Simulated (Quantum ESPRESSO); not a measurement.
# A series of single points on ZnGeAs$_{2}$

System: ZnGeAs$_{2}$ (I-42d, 8 atoms in the cell).
Method: Kohn-Sham DFT of a periodic cell, LDA, GBRV 1.5 LDA, no spin polarisation (Quantum ESPRESSO 7.5).

The 7 runs differ only in the geometry, by an even scaling of the cell at fixed fractional positions. The structure derives from an entry of the Crystallography Open Database.

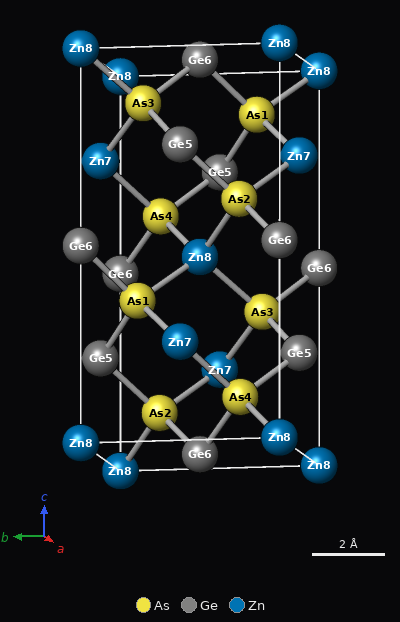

Figure 1. The structure of run 4 (ball-and-stick view of the cell 2 times as large as that of the calculation, set on its symmetry axes, seen at an oblique angle; atoms are numbered from 1 in the order of the input). An atom can appear more than once, as a periodic image.

**Input of run 4**
```
&CONTROL
  calculation = 'scf'
  prefix = 'pwscf'
  outdir = './tmp'
  pseudo_dir = './pseudo'
  tstress = .true.
  disk_io = 'nowf'
/
&SYSTEM
  ibrav = 0
  nat = 8
  ntyp = 3
  ecutwfc = 56
  ecutrho = 448
  nbnd = 57
  occupations = 'smearing'
  smearing = 'fd'
  degauss = 0.00367493
/
&ELECTRONS
  conv_thr = 1.6d-09
  electron_maxstep = 120
  mixing_beta = 0.5
/
ATOMIC_SPECIES
As    74.9216 as_lda_v1.uspp.F.UPF
Ge    72.6300 ge_lda_v1.4.uspp.F.UPF
Zn    65.3800 zn_lda_v1.uspp.F.UPF
CELL_PARAMETERS angstrom
  -2.8350000000    2.8350000000    5.5750000000
   2.8350000000   -2.8350000000    5.5750000000
   2.8350000000    2.8350000000   -5.5750000000
ATOMIC_POSITIONS crystal
As     0.1390000000    0.6250000000    0.0140000000
As     0.8750000000    0.8610000000    0.4860000000
As     0.6110000000    0.1250000000    0.9860000000
As     0.3750000000    0.3890000000    0.5140000000
Ge     0.2500000000    0.7500000000    0.5000000000
Ge     0.5000000000    0.5000000000    0.0000000000
Zn     0.7500000000    0.2500000000    0.5000000000
Zn     0.0000000000    0.0000000000    0.0000000000
K_POINTS automatic
4 4 4 0 0 0
```

Command:
```bash
OMP_NUM_THREADS=1 mpirun -n 2 pw.x -nk 2 -in pw.in > pw.out
```

Run 6 differs from it as follows:
```diff
-  -2.8350000000    2.8350000000    5.5750000000
-   2.8350000000   -2.8350000000    5.5750000000
-   2.8350000000    2.8350000000   -5.5750000000
+  -2.8723069098    2.8723069098    5.6483636763
+   2.8723069098   -2.8723069098    5.6483636763
+   2.8723069098    2.8723069098   -5.6483636763
```

**Results, with one run withheld**

| run | volume per atom (Å³) | free energy per atom, from the lowest run given (meV) | pressure (GPa) | gap on the mesh (eV) |
| --- | --- | --- | --- | --- |
| 1 | 21.060 | 9.95 | 3.45 | 0.55 |
| 2 | 21.508 | 2.62 | 1.69 | 0.41 |
| 3 | 21.956 | 0.00 | 0.09 | 0.26 |
| 4 | 22.404 | 1.55 | −1.29 | 0.13 |
| 5 | 22.852 | 6.72 | −2.50 | 0.00 |
| 6 | 23.300 | ? | ? | ? |
| 7 | 23.748 | 26.38 | −4.58 | 0.08 |

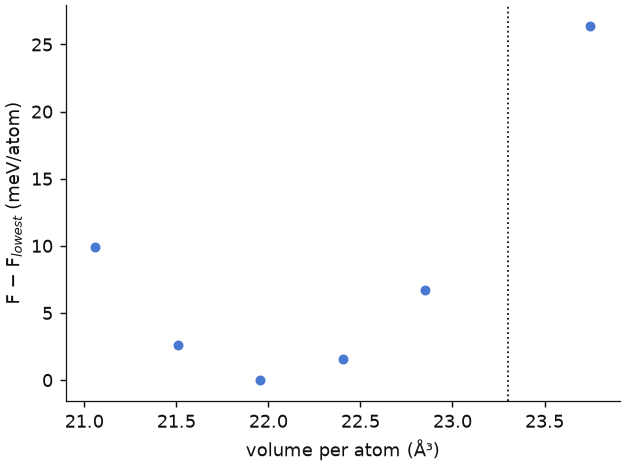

Figure 2. Free energy per atom of the runs given; the dotted line marks run 6.

Estimate the energy of run 6 from the others.

A cubic polynomial in V^(−2/3) (the Birch–Murnaghan form), fitted to the 6 runs given, misses them by at most 0.01 meV per atom. With x = V^(−2/3) − 0.12650 Å⁻², it reads F = 0.46564 − 1148.4 x + 6.7579e+05 x² + 3.2817e+06 x³ (meV per atom). At run 6 it gives 15.14 meV per atom, and the run itself gives 15.09. The slope of the fit gives a pressure −dF/dV of −3.54 GPa there, and the run prints −3.59 GPa. The two needn't agree exactly: the fit is approximate, and the printed stress is taken on a finite basis. The fit has its minimum at 22.005 Å³ per atom, where V d²F/dV² gives 71.8 GPa. Cell shape and fractional positions are held, so this is the stiffness under even scaling; the relaxed bulk modulus wasn't computed. The gap on the mesh lies between 0.00 eV (run 5) and 0.55 eV (run 1); run 6 has 0.07 eV. These are gaps of this functional on this mesh, which can miss the band edges; they aren't the measured gap.

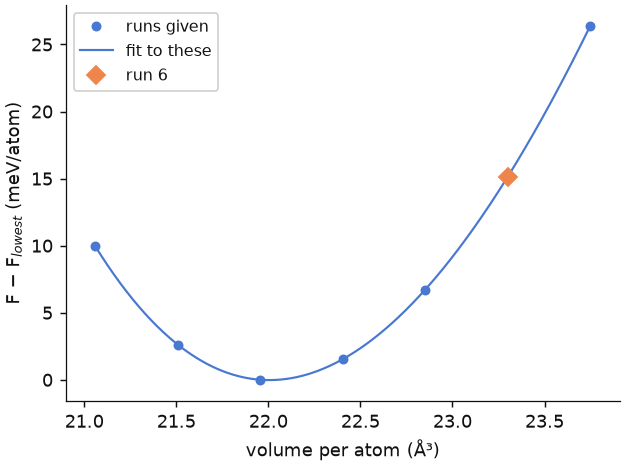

Figure 3. The fit and the withheld run.

**Some lines of the output (run 6)**
```
[...]
     number of k points=    13  Fermi-Dirac smearing, width (Ry)=  0.0037
     total energy              =   -1507.87969241 Ry
     total energy              =   -1507.91780229 Ry
     total energy              =   -1507.92975070 Ry
     total energy              =   -1507.93012312 Ry
     total energy              =   -1507.93023608 Ry
     total energy              =   -1507.93025334 Ry
     total energy              =   -1507.93025484 Ry
     total energy              =   -1507.93025493 Ry
     the Fermi energy is     6.4197 ev
!    total energy              =   -1507.93025493 Ry
     The total energy is F=E-TS. E is the sum of the following terms:
     Computing stress (Cartesian axis) and pressure
          total   stress  (Ry/bohr**3)                   (kbar)     P=      -35.86
```

Cost: 7 timed runs behind this (LDA single point; inputs of 8 atoms) needed 84 to 92 s of wall time each (median 88 s), on 2 MPI ranks of AMD EPYC 9R14 (Zen 4). The hosts were shared with other jobs, which can slow a run.
